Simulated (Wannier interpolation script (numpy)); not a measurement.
# How ZrC turns charge current into spin current

ZrC (space group Fm3̄m, No. 225); a = 4.730 Å. PBE with spin–orbit coupling in the unnamed code, Wannier interpolation from 5 × 5 × 5 to 90 × 90 × 90 k-points, with Fermi occupations at 300 K. Here σ^z_xy means spin along z carried along x by a field along y, in units of (ħ/e) S/cm; papers that use ħ/2e print twice the number. In this cubic crystal one number holds for every such set of perpendicular axes, up to the sign.

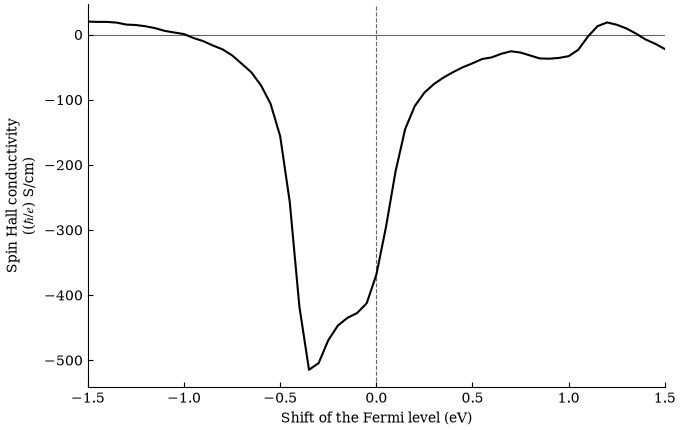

## Read from the plot

1. How large is the spin Hall conductivity at the Fermi level?
2. Does the sign change within the plot, and where?
3. Would a small change of filling matter?

## Answers

1. −369 (ħ/e) S/cm.
2. Yes, at about −1.00, +1.10 and +1.35 eV.
3. Yes: within ±0.1 eV the value runs from −428 to −210 (ħ/e) S/cm.

Quantum ESPRESSO, with its own potentials, gives −366 (ħ/e) S/cm for the same cell. Small kinks in the curve can come from the finite mesh. The horizontal axis shifts the Fermi level through fixed bands, a rough stand-in for doping or alloying. The sum holds the intrinsic contribution only, without scattering.

Values given without a source come from calculations.

Run time: 43 s on 2 threads of Arm Neoverse V2, shared host (Wannier interpolation script, sums over meshes up to 90×90×90, PBE, spin-orbit, ZrC, 2 atoms, k-mesh 5×5×5, cutoff 420 eV). The earlier runs whose files it reads are not counted.
